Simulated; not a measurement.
# Ca7C: a trial structure relaxed, part 2 of 3

Aim: relax a trial structure of Ca7C and see where it ends.

DFT PBE, scalar-relativistic, plane waves, PAW.

## Step 4: Rough relaxation on the coarse mesh

input.yaml

```yaml
crystal:
  lattice:
    - [0.0, 4.42793971, 4.42793971]
    - [4.42793971, 0.0, 4.42793971]
    - [4.42793971, 4.42793971, 0.0]
  atoms:
    - { symbol: Ca, position: [0.0, 0.0, 0.0] }
    - { symbol: Ca, position: [0.0, 0.5, 0.0] }
    - { symbol: Ca, position: [0.5, 0.0, 0.0] }
    - { symbol: Ca, position: [0.0, 0.5, 0.5] }
    - { symbol: Ca, position: [0.5, 0.0, 0.5] }
    - { symbol: Ca, position: [0.0, 0.0, 0.5] }
    - { symbol: Ca, position: [0.5, 0.5, 0.0] }
    - { symbol: C, position: [0.5, 0.5, 0.5] }
basis:
  ecutwfc: 420
kpoints:
  mp_grid: { grid: [4, 4, 4] }
hamiltonian:
  xc: pbe
scf:
  occupations: { method: gaussian, width: 0.1 }
  lower_state_search: "off"
output:
  forces: true
  stress: true
  eigenvalues: true
relax:
  adjacent_minimum: "off"
  f_tol: 0.04
  max_steps: 70
  cell: { stress_tol: 0.4 }
```

On the command line:

```bash
dft run input.yaml --threads 1 --pin off --max-ram 2048MiB --backend cpu --events-out ev --progress --plain --runs-dir out
```

Standard output:

```text
Warning: RAYON_NUM_THREADS=1 ignored (pool sized by the plan → 1); use --threads N
Engine: dft, aarch64-unknown-linux-gnu
Pseudopotentials: kind: paw
Pseudopotential: Ca, paw, valence charge 10, recommended cutoff 420 eV (normal), Ca.paw
Pseudopotential: C, paw, valence charge 4, recommended cutoff 420 eV (normal), C.paw
Functional definition: PBE
  parameter kappa = 0.804
  parameter beta = 0.06672455060314922
  exchange = pbe_x(kappa = kappa, mu = beta*pi^2/3)
  correlation = pbe_c(beta = beta)
Crystal: 8 atoms, lattice volume = 173.634 Å³
Basis set: ecut = 420 eV, 3383 PW (Γ), exchange–correlation on 90×90×90 points (8 copies of the dense FFT grid, shifted against one another)
Bands: 45, of which v1, the nominal top of the filled ones, is band 37 counted from 1 (36 counted from 0)
Symmetry: 48 space group operations
Space group: Fm-3m (ITA 225), of the structure as read, at distance tolerance 5.6e-5 Å
k-points: 8 of 64
Non-local potential: Ca, projectors of the file, l = 0: 3, l = 1: 2, l = 2: 2
Non-local potential: C, projectors of the file, l = 0: 2, l = 1: 2, l = 2: 1
PAW form: soft (Blöchl's): semilocal exchange-correlation on the pseudo side does not see the compensation charge
PAW one-centre angular grid: Ca, 110 points (default); XC on 64 Gauss nodes
PAW one-centre angular grid: C, 110 points (default); XC on 64 Gauss nodes
Initial density: superposition of atomic densities (neutral atoms: chi_scale 0, normalization atom), corrected by the library's trained network
Initial wavefunctions: pseudopotential atomic-orbital guess
Functional: x = pbe(κ = 0.804, μ = 0.2195149727645171), c = pbe(β = 0.06672455060314922)
SCF iter   1: F=—  HF=-12959.166265 eV  |F-HF|=—  |Δ(HF+E_count)|=         —  Δρ=4.77e-3  dr2=5.78e-2  ethr=1.77e-3  ⟨swp⟩=11.4  Hψ=1753  notcnv=0
preconditioner: auto → Kerker (q_TF=auto, 2.367 Å⁻¹)  [metal: Δε(μ)=0.088 eV  Ē_g=3.135 eV  σ=0.100 eV  W_gap=0.46  n_scr=50 (ndim 8)  ℏωp=12.0 eV  f_vac=0.000  D(μ)=8.77/eV (n_scr^D=64)]
SCF iter   2: F=—  HF=-12959.167334 eV  |F-HF|=—  |Δ(HF+E_count)|=   1.07e-3  Δρ=2.82e-3  dr2=2.58e-2  ethr=7.81e-5  ⟨swp⟩=2.0  Hψ=471  notcnv=0
SCF iter   3: F=—  HF=-12959.165051 eV  |F-HF|=—  |Δ(HF+E_count)|=   2.28e-3  Δρ=1.64e-3  dr2=7.47e-3  ethr=3.49e-5  ⟨swp⟩=1.9  Hψ=363  notcnv=0
SCF iter   4: F=—  HF=-12959.163757 eV  |F-HF|=—  |Δ(HF+E_count)|=   1.29e-3  Δρ=2.46e-4  dr2=1.19e-4  ethr=1.01e-5  ⟨swp⟩=2.0  Hψ=424  notcnv=0
SCF iter   5: F=—  HF=-12959.163760 eV  |F-HF|=—  |Δ(HF+E_count)|=   3.44e-6  Δρ=9.20e-5  dr2=1.40e-5  ethr=1.61e-7  ⟨swp⟩=2.9  Hψ=628  notcnv=0
SCF iter   6: F=—  HF=-12959.163925 eV  |F-HF|=—  |Δ(HF+E_count)|=   1.64e-4  Δρ=2.19e-5  dr2=2.08e-6  ethr=1.89e-8  ⟨swp⟩=2.0  Hψ=448  notcnv=0
SCF iter   7: F=—  HF=-12959.163924 eV  |F-HF|=—  |Δ(HF+E_count)|=   5.35e-8  Δρ=6.74e-6  dr2=2.26e-7  ethr=2.81e-9  ⟨swp⟩=2.0  Hψ=411  notcnv=0
SCF iter   8: F=-12959.163924 eV  HF=-12959.163924 eV  |F-HF|=6.01e-9  |Δ(HF+E_count)|=   2.72e-8  Δρ=1.52e-6  dr2=8.79e-9  ethr=1.35e-10  ⟨swp⟩=8.2  Hψ=1315  notcnv=0
SCF 1 converged in 8 iterations: F = -12959.163924 eV  dr2 = 8.79e-9
relax step   1: F+E_penalty+E_count = -12959.16392443 eV  Δ(F+E_penalty+E_count) = +0.000e0 eV  max|allowed force component| = 2.549e-29 eV/Å  Δτ_max = 0.0000 Å  P = +17.228 GPa  Ω = 173.634 Å³  (8 SCF iters, dr2 threshold 1.00e-7 eV, accepted)
Crystal: 8 atoms, lattice volume = 200.286 Å³
Basis set: ecut = 420 eV, 3839 PW (Γ), exchange–correlation on 90×90×90 points (8 copies of the dense FFT grid, shifted against one another)
Initial density: handed on by an earlier stage of this run
Initial wavefunctions: those handed on with the density
iter 1 solved again at ethr=8.17e-4 eV; its pass at ethr=3.10e-3 eV (dr2=6.05e-1 eV) is discarded
SCF iter   1: F=—  HF=-12961.471105 eV  |F-HF|=—  |Δ(HF+E_count)|=         —  Δρ=9.17e-3  dr2=6.10e-1  ethr=8.17e-4  ⟨swp⟩=1.0  Hψ=1679  notcnv=0
preconditioner: auto → Kerker (q_TF=auto, 2.311 Å⁻¹)  [metal: Δε(μ)=0.100 eV  Ē_g=3.064 eV  σ=0.100 eV  W_gap=0.44  n_scr=50 (ndim 8)  ℏωp=11.1 eV  f_vac=0.000  D(μ)=10.59/eV (n_scr^D=112)]
SCF iter   2: F=—  HF=-12961.411575 eV  |F-HF|=—  |Δ(HF+E_count)|=   5.95e-2  Δρ=5.19e-3  dr2=8.61e-2  ethr=8.17e-4  ⟨swp⟩=2.0  Hψ=480  notcnv=0
SCF iter   3: F=—  HF=-12961.401379 eV  |F-HF|=—  |Δ(HF+E_count)|=   1.02e-2  Δρ=2.65e-3  dr2=4.96e-2  ethr=1.16e-4  ⟨swp⟩=2.0  Hψ=444  notcnv=0
SCF iter   4: F=—  HF=-12961.390944 eV  |F-HF|=—  |Δ(HF+E_count)|=   1.04e-2  Δρ=5.38e-4  dr2=6.52e-4  ethr=6.71e-5  ⟨swp⟩=2.0  Hψ=441  notcnv=0
SCF iter   5: F=—  HF=-12961.391173 eV  |F-HF|=—  |Δ(HF+E_count)|=   2.29e-4  Δρ=1.29e-4  dr2=4.49e-5  ethr=8.81e-7  ⟨swp⟩=3.0  Hψ=704  notcnv=0
SCF iter   6: F=—  HF=-12961.391180 eV  |F-HF|=—  |Δ(HF+E_count)|=   6.96e-6  Δρ=3.08e-5  dr2=1.98e-6  ethr=6.06e-8  ⟨swp⟩=2.0  Hψ=427  notcnv=0
SCF iter   7: F=-12961.391181 eV  HF=-12961.391181 eV  |F-HF|=2.71e-7  |Δ(HF+E_count)|=   8.46e-7  Δρ=9.96e-6  dr2=3.97e-7  ethr=1.08e-9  ⟨swp⟩=8.1  Hψ=1486  notcnv=0
SCF 2 converged in 7 iterations: F = -12961.391181 eV  dr2 = 3.97e-7
relax step   2: F+E_penalty+E_count = -12961.39118056 eV  Δ(F+E_penalty+E_count) = -2.227e0 eV  max|allowed force component| = 1.847e-29 eV/Å  Δτ_max = 0.0000 Å  P = +10.076 GPa  Ω = 200.286 Å³  energy of the carried Pulay correction = -5.077e-3 eV  (7 SCF iters, dr2 threshold 8.00e-7 eV, accepted)
Crystal: 8 atoms, lattice volume = 229.535 Å³
Basis set: ecut = 420 eV, 4477 PW (Γ), exchange–correlation on 90×90×90 points (8 copies of the dense FFT grid, shifted against one another)
iter 1 solved again at ethr=1.07e-3 eV; its pass at ethr=3.10e-3 eV (dr2=7.89e-1 eV) is discarded
SCF iter   1: F=—  HF=-12962.801331 eV  |F-HF|=—  |Δ(HF+E_count)|=         —  Δρ=9.82e-3  dr2=8.02e-1  ethr=1.07e-3  ⟨swp⟩=1.0  Hψ=1744  notcnv=0
preconditioner: auto → Kerker (q_TF=auto, 2.259 Å⁻¹)  [metal: Δε(μ)=0.022 eV  Ē_g=2.977 eV  σ=0.100 eV  W_gap=0.12  n_scr=58 (ndim 8)  ℏωp=10.4 eV  f_vac=0.000  D(μ)=11.78/eV (n_scr^D=112)]
SCF iter   2: F=—  HF=-12962.739129 eV  |F-HF|=—  |Δ(HF+E_count)|=   6.22e-2  Δρ=6.44e-3  dr2=1.42e-1  ethr=1.07e-3  ⟨swp⟩=2.1  Hψ=485  notcnv=0
SCF iter   3: F=—  HF=-12962.724508 eV  |F-HF|=—  |Δ(HF+E_count)|=   1.46e-2  Δρ=2.29e-3  dr2=4.15e-2  ethr=1.92e-4  ⟨swp⟩=2.0  Hψ=460  notcnv=0
SCF iter   4: F=—  HF=-12962.716392 eV  |F-HF|=—  |Δ(HF+E_count)|=   8.12e-3  Δρ=4.09e-4  dr2=1.23e-3  ethr=5.60e-5  ⟨swp⟩=2.0  Hψ=464  notcnv=0
SCF iter   5: F=—  HF=-12962.716229 eV  |F-HF|=—  |Δ(HF+E_count)|=   1.63e-4  Δρ=1.21e-4  dr2=7.66e-5  ethr=1.66e-6  ⟨swp⟩=2.0  Hψ=402  notcnv=0
SCF iter   6: F=—  HF=-12962.716405 eV  |F-HF|=—  |Δ(HF+E_count)|=   1.76e-4  Δρ=1.95e-5  dr2=1.23e-6  ethr=1.04e-7  ⟨swp⟩=2.1  Hψ=461  notcnv=0
SCF iter   7: F=-12962.716406 eV  HF=-12962.716406 eV  |F-HF|=8.43e-8  |Δ(HF+E_count)|=   8.24e-7  Δρ=5.34e-6  dr2=1.39e-7  ethr=1.08e-9  ⟨swp⟩=8.6  Hψ=1539  notcnv=0
SCF 3 converged in 7 iterations: F = -12962.716406 eV  dr2 = 1.39e-7
relax step   3: F+E_penalty+E_count = -12962.71640567 eV  Δ(F+E_penalty+E_count) = -1.325e0 eV  max|allowed force component| = 1.337e-28 eV/Å  Δτ_max = 0.0000 Å  P = +4.881 GPa  Ω = 229.535 Å³  energy of the carried Pulay correction = -9.884e-3 eV  (7 SCF iters, dr2 threshold 8.00e-7 eV, accepted)
[... 12 lines left out ...]
relax step   4: F+E_penalty+E_count = -12963.27840303 eV  Δ(F+E_penalty+E_count) = -5.620e-1 eV  max|allowed force component| = 1.920e-29 eV/Å  Δτ_max = 0.0000 Å  P = +1.036 GPa  Ω = 261.369 Å³  energy of the carried Pulay correction = -1.440e-2 eV  (7 SCF iters, dr2 threshold 8.00e-7 eV, accepted)
[... 11 lines left out ...]
relax step   5: F+E_penalty+E_count = -12963.31103820 eV  Δ(F+E_penalty+E_count) = -3.264e-2 eV  max|allowed force component| = 1.288e-28 eV/Å  Δτ_max = 0.0000 Å  P = +0.052 GPa  Ω = 271.508 Å³  energy of the carried Pulay correction = -1.570e-2 eV  (6 SCF iters, dr2 threshold 8.00e-7 eV, accepted)
[... 11 lines left out ...]
relax step   6: F+E_penalty+E_count = -12963.44087072 eV  Δ(F+E_penalty+E_count) = -1.298e-1 eV  max|allowed force component| = 1.298e-28 eV/Å  Δτ_max = 0.0000 Å  P = +0.655 GPa  Ω = 271.508 Å³  stress off target by 6.55e-1 GPa  SCF on the basis re-selected at this cell (its energy is not comparable with the rows above)  (6 SCF iters)
[... 12 lines left out ...]
relax step   7: F+E_penalty+E_count = -12963.45713259 eV  Δ(F+E_penalty+E_count) = -1.626e-2 eV  max|allowed force component| = 2.083e-29 eV/Å  Δτ_max = 0.0000 Å  P = +0.140 GPa  Ω = 278.582 Å³  energy of the carried Pulay correction = -1.080e-3 eV  (6 SCF iters, dr2 threshold 8.00e-7 eV, accepted)
iter 1 solved again at ethr=3.29e-6 eV; its pass at ethr=3.10e-3 eV (dr2=2.43e-3 eV) is discarded
SCF iter   1: F=—  HF=-12963.458274 eV  |F-HF|=—  |Δ(HF+E_count)|=         —  Δρ=3.42e-5  dr2=5.67e-7  ethr=3.29e-6  ⟨swp⟩=3.6  Hψ=2718  notcnv=0
eigensolver tolerance schedule: the retry pair's looser diagonalisation over-reported the residual by 4292.85 of it (diagonalisation noise at an unbounded share of the residual, at the tolerance the schedule requests for it); recorded, not acted on — ethr = c·dr2/N_el stays at c = 1.0e-1
preconditioner: auto → Kerker (q_TF=auto, 2.187 Å⁻¹)  [metal: Δε(μ)=0.106 eV  Ē_g=2.715 eV  σ=0.100 eV  W_gap=0.44  n_scr=58 (ndim 8)  ℏωp=9.4 eV  f_vac=0.000  D(μ)=10.85/eV (n_scr^D=88)]
SCF iter   2: F=—  HF=-12963.458152 eV  |F-HF|=—  |Δ(HF+E_count)|=   1.21e-4  Δρ=1.78e-5  dr2=1.87e-7  ethr=7.66e-10  ⟨swp⟩=2.9  Hψ=676  notcnv=0
SCF iter   3: F=—  HF=-12963.458153 eV  |F-HF|=—  |Δ(HF+E_count)|=   1.03e-6  Δρ=3.73e-6  dr2=8.94e-8  ethr=2.53e-10  ⟨swp⟩=2.0  Hψ=433  notcnv=0
SCF iter   4: F=—  HF=-12963.458153 eV  |F-HF|=—  |Δ(HF+E_count)|=   5.54e-9  Δρ=2.06e-6  dr2=2.43e-8  ethr=1.21e-10  ⟨swp⟩=1.2  Hψ=364  notcnv=0
SCF iter   5: F=—  HF=-12963.458153 eV  |F-HF|=—  |Δ(HF+E_count)|=   1.16e-9  Δρ=7.18e-7  dr2=5.56e-9  ethr=3.28e-11  ⟨swp⟩=2.0  Hψ=432  notcnv=0
SCF iter   6: F=-12963.458153 eV  HF=-12963.458153 eV  |F-HF|=8.17e-10  |Δ(HF+E_count)|=  2.76e-10  Δρ=3.00e-7  dr2=9.08e-10  ethr=6.92e-12  ⟨swp⟩=4.5  Hψ=850  notcnv=0
SCF 8 converged in 6 iterations: F = -12963.458153 eV  dr2 = 9.08e-10
relax step   8: F+E_penalty+E_count = -12963.45815333 eV  Δ(F+E_penalty+E_count) = -1.021e-3 eV  max|allowed force component| = 2.074e-29 eV/Å  Δτ_max = 0.0000 Å  P = +0.140 GPa  Ω = 278.582 Å³  stress off target by 1.40e-1 GPa  SCF on the basis re-selected at this cell (its energy is not comparable with the rows above)  (6 SCF iters)
basis re-selected at this cell: Δ(F+E_penalty+E_count) = -1.021e-3 eV, ΔP = -0.000 GPa vs the last step (what re-selecting the basis moved, of the pressure what is left beyond the Pulay correction that the steps carried, after the strain that the cell walked since its last selection, with what the two solves' SCF thresholds leave and, on support functions, any second-order correction that the steps lacked; it is no measure of the basis error at this ecutwfc). This SCF's stress stands 1.40e-1 GPa from its target on what of the cell is left free (relax.cell.stress_tol is 4.00e-1 GPa) and its largest allowed force component is 2.07e-29 eV/Å (relax.f_tol is 4.00e-2 eV/Å): within both
SCF converged after 6 iterations
Free energy (F): -12963.458153 eV
Harris-Foulkes:  -12963.458153 eV  (|F-HF|=8.17e-10)
Internal energy: -12963.403893 eV  (E = F + TS)
E sigma→0 (E₀):  -12963.431023 eV
Entropy (-TS):   -0.054260 eV (-6.783 meV/atom)
Fermi energy:    5.396377 eV
--- Per-component energies (eV) ---
  E_band       = -1172.547473
  E_kinetic    = 2010.037484
  E_local      = -5841.473017  (includes V_loc(G=0)·N_el)
  E_nonlocal   = 474.468360
  E_hartree    = 1941.933325
  E_xc         = -997.956085
  E_vxc        = -1243.381406  (∫ρ·V_xc dr)
  E_paw        = -6105.511414  (= ΣΔE_a)
  E_vpaw       = -456.066198  (= ΣTr[D̂ρ^β])
  E_aug_tail   = -0.000039  (compensation charges beyond the density's cutoff)
  E_ewald      = -4444.902506
  E_smearing   = -0.054260  (= −TS)
  E_closure    = -0.000000  (closes the sum)
  Σ components = -12963.458153   (vs F -12963.458153, Δ=0.00e0)
--- Forces (eV/Å), atoms counted from 1 ---
  atom   1  Ca    -0.00000000    -0.00000000     0.00000000
  atom   2  Ca     0.00000000    -0.00000000     0.00000000
  atom   3  Ca     0.00000000    -0.00000000    -0.00000000
  atom   4  Ca     0.00000000    -0.00000000    -0.00000000
  atom   5  Ca     0.00000000     0.00000000     0.00000000
  atom   6  Ca     0.00000000     0.00000000    -0.00000000
  atom   7  Ca     0.00000000    -0.00000000     0.00000000
  atom   8  C      0.00000000    -0.00000000    -0.00000000
  max |Σ_I F_I| component: 1.43e-28 eV/Å
--- Stress (GPa, compression-positive) ---
        0.140251      -0.000000      -0.000000
       -0.000000       0.140251       0.000000
       -0.000000       0.000000       0.140251
  P = ⅓ Tr σ = 0.1403 GPa (1.403 kbar)
--- Band table (eV; the first three rows and the last of 8) ---
  k-point 0: bands = ["-36.3551", "-36.3329", "-36.3329", "-36.3329", "-36.3225", "-36.3225", "-36.1188", "-17.4946", "-17.4627", "-17.4627", "-17.4627", "-17.4182", "-17.4182", "-17.4182", "-17.3248", "-17.3248", "-17.3248", "-17.2635", "-17.2635", "-17.2635", "-17.2625", "-17.2625", "-17.2625", "-17.2620", "-17.2620", "-17.1099", "-17.1099", "-17.1099", "-2.4579", "1.7221", "4.6120", "4.6120", "4.6120", "4.6213", "4.7874", "4.7874", "4.7874", "5.2666", "5.2666", "5.5170", "6.3085", "6.3085", "6.3085", "6.3234", "6.3234"]
  k-point 1: bands = ["-36.3518", "-36.3361", "-36.3314", "-36.3314", "-36.3240", "-36.3240", "-36.1190", "-17.4750", "-17.4481", "-17.4440", "-17.4440", "-17.4107", "-17.4016", "-17.4016", "-17.3334", "-17.3334", "-17.3166", "-17.2888", "-17.2853", "-17.2853", "-17.2718", "-17.2645", "-17.2645", "-17.2629", "-17.2629", "-17.1278", "-17.1131", "-17.1131", "-2.4365", "1.9349", "3.7678", "4.4353", "4.4353", "4.6147", "4.9528", "4.9528", "5.0914", "5.3934", "5.3934", "5.7093", "6.2556", "6.4131", "6.4131", "6.4703", "6.4703"]
  k-point 2: bands = ["-36.3440", "-36.3436", "-36.3277", "-36.3277", "-36.3277", "-36.3277", "-36.1192", "-17.4517", "-17.4437", "-17.4189", "-17.4189", "-17.3769", "-17.3769", "-17.3613", "-17.3492", "-17.3386", "-17.3386", "-17.3264", "-17.3264", "-17.3023", "-17.2862", "-17.2657", "-17.2657", "-17.2632", "-17.2632", "-17.1469", "-17.1163", "-17.1163", "-2.4148", "2.3049", "3.1124", "4.3454", "4.3454", "4.6030", "4.9887", "4.9887", "5.1265", "5.5984", "5.5984", "5.6597", "6.6137", "6.6137", "6.6443", "6.6443", "6.6680"]
  k-point 7: bands = ["-36.3405", "-36.3405", "-36.3333", "-36.3330", "-36.3255", "-36.3255", "-36.1193", "-17.4115", "-17.4115", "-17.4041", "-17.3958", "-17.3876", "-17.3771", "-17.3601", "-17.3576", "-17.3576", "-17.3382", "-17.3323", "-17.3323", "-17.2977", "-17.2902", "-17.2897", "-17.2814", "-17.2695", "-17.2695", "-17.1347", "-17.1347", "-17.1236", "-2.4016", "3.0221", "3.0323", "3.0323", "4.3703", "4.6671", "4.9238", "4.9238", "5.6740", "5.6740", "6.1147", "6.2595", "6.3219", "6.3219", "6.4644", "6.4877", "6.8230"]
--- Relaxed structure (6 steps of the walk, 6 accepted, 2 SCFs on fresh bases) ---
  F+E_penalty+E_count = -12963.45815333 eV   max|allowed force component| = 2.074e-29 eV/Å   (the final SCF, on the basis selected at the relaxed cell)
  cell:  # Å, volume = 278.5825 Å³
    - [-4.273345216651105e-34, 5.183716747815139, 5.183716747815139]
    - [5.183716747815139, 6.905684569729405e-34, 5.183716747815139]
    - [5.183716747815139, 5.183716747815139, -4.580796680989521e-34]
  atoms:
    - { symbol: Ca, position: [-1.495492699743168e-36, 1.895470628754341e-36, 3.470604951010457e-36] }
    - { symbol: Ca, position: [0.0, 0.5, 0.0] }
    - { symbol: Ca, position: [0.5, 0.0, 0.0] }
    - { symbol: Ca, position: [0.0, 0.5, 0.5] }
    - { symbol: Ca, position: [0.5, 0.0, 0.5] }
    - { symbol: Ca, position: [-2.23453238699418e-35, -2.23453238699418e-35, 0.5] }
    - { symbol: Ca, position: [0.5, 0.5, 0.0] }
    - { symbol: C, position: [0.5, 0.5, 0.5] }
```

Wall time 40 s (1 thread of Arm Neoverse V1, shared host); peak memory 0.49 GiB.

The steps of the relaxation:

| step | energy from step 1 (eV/cell) | largest force component (eV/Å) | pressure (GPa) | volume (Å³) |
| --- | --- | --- | --- | --- |
| 1 | 0.0000 | 0.0000 | 17.23 | 173.63 |
| 2 | -2.2273 | 0.0000 | 10.08 | 200.29 |
| 3 | -3.5525 | 0.0000 | 4.88 | 229.53 |
| 4 | -4.1145 | 0.0000 | 1.04 | 261.37 |
| 5 | -4.1471 | 0.0000 | 0.05 | 271.51 |
| 6 | -4.2769 | 0.0000 | 0.65 | 271.51 |
| 7 | -4.2932 | 0.0000 | 0.14 | 278.58 |
| 8 | -4.2942 | 0.0000 | 0.14 | 278.58 |

Step 1 is the start. Steps 6, 8 each repeat the geometry before them on a plane-wave basis chosen anew, so the energy can jump there without any move.

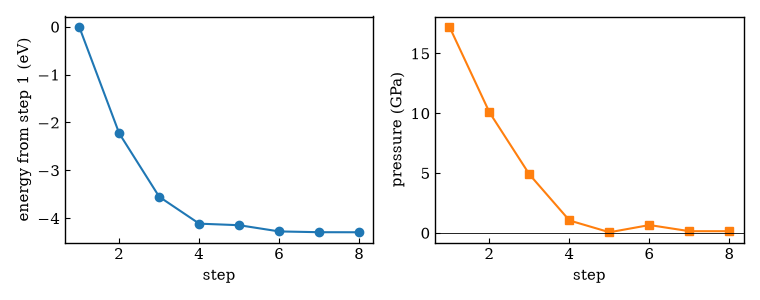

Energy and pressure along the relaxation.

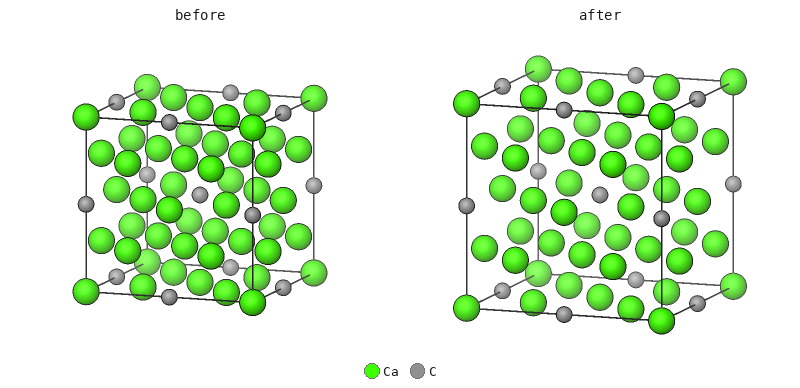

The structure before (left) and after (right) the relaxation, drawn at the same scale.

Lengths and angles in the start's conventional setting:

|  | before | after | change |
| --- | --- | --- | --- |
| a (Å) | 8.856 | 10.367 | +17.1 % |
| b (Å) | 8.856 | 10.367 | +17.1 % |
| c (Å) | 8.856 | 10.367 | +17.1 % |
| volume (Å³/atom) | 21.70 | 34.82 | +60.4 % |
| shortest distance (Å) | 3.131 | 3.665 | +17.1 % |
| space group (0.01 Å) | Fm-3m | Fm-3m | same |

Forces and stress were held to the start's 48 operations: a distortion of lower symmetry was not tested.

## Step 5: Spin check on a coarse mesh

Changes to input.yaml since step 4:

```diff
@@ -2,5 +2,5 @@
   lattice:
-    - [0.0, 4.42793971, 4.42793971]
-    - [4.42793971, 0.0, 4.42793971]
-    - [4.42793971, 4.42793971, 0.0]
+    - [0.0, 5.1837167478, 5.1837167478]
+    - [5.1837167478, 0.0, 5.1837167478]
+    - [5.1837167478, 5.1837167478, 0.0]
   atoms:
@@ -13,3 +13,3 @@
     - { symbol: Ca, position: [0.5, 0.5, 0.0] }
-    - { symbol: C, position: [0.5, 0.5, 0.5] }
+    - { symbol: C, position: [0.5, 0.5, 0.5], spin: 1.0 }
 basis:
@@ -27,6 +27,4 @@
   eigenvalues: true
-relax:
-  adjacent_minimum: "off"
-  f_tol: 0.04
-  max_steps: 70
-  cell: { stress_tol: 0.4 }
+  populations: true
+magnetization:
+  spin_polarized: true
```

On the command line:

```bash
dft run input.yaml --threads 1 --pin off --max-ram 2048MiB --backend cpu --events-out ev --progress --plain --runs-dir out
```

Standard output, shortened:

```text
[...]
SCF converged after 28 iterations
Magnetization: 0.3469 μB (37.1735 up, 36.8265 down)
Absolute magnetization: 0.4377 μB (∫|ρ↑−ρ↓|, with the PAW one-centre terms)
Spin contamination: 0.0135 ħ² per cell (⟨S²⟩ above its minimum at these occupations)
[...]
Free energy (F): -12963.458360 eV
[...]
E sigma→0 (E₀):  -12963.431994 eV
Entropy (-TS):   -0.052732 eV (-6.591 meV/atom)
Fermi energy:    5.403519 eV
[...]
  P = ⅓ Tr σ = 0.1511 GPa (1.511 kbar)
--- Band table (eV; the first three rows and the last of 16) ---
[...]
--- Löwdin populations: 8 sites ---
  site symbol       q [e]    m [muB]
     0     Ca      9.4594    -0.0007
     1     Ca      9.2778     0.0077
     2     Ca      9.2778     0.0077
     3     Ca      9.2778     0.0077
     4     Ca      9.2778     0.0077
     5     Ca      9.2778     0.0077
     6     Ca      9.2778     0.0077
     7      C      5.3958     0.2280
  spilling = 0.047003 (of n_electrons = 74.000000)
```

Run time: 45 s. Hardware: 1 thread of Arm Neoverse V1, shared host; peak memory 0.57 GiB.

Site by site:

| atom | moment in the atom's sphere (μB) | Löwdin electrons |
| --- | --- | --- |
| Ca1 | 0.03 | 9.46 |
| Ca2 | 0.01 | 9.28 |
| Ca3 | 0.01 | 9.28 |
| Ca4 | 0.01 | 9.28 |
| Ca5 | 0.01 | 9.28 |
| Ca6 | 0.01 | 9.28 |
| Ca7 | 0.01 | 9.28 |
| C8 | 0.19 | 5.40 |

The Löwdin counts miss 3.48 of the 74 electrons, which the atomic orbitals do not span, so they are no charges.

The same cell is solved with trial moments on C. The largest site moment that stays is 0.19 μB and the cell's total 0.35 μB. The workflow keeps spin only above 0.25 μB on a site, so the next run goes without spin, although a moment survived, so a magnetic state may lie a little lower.

(Part 2 of 3 ends here.)
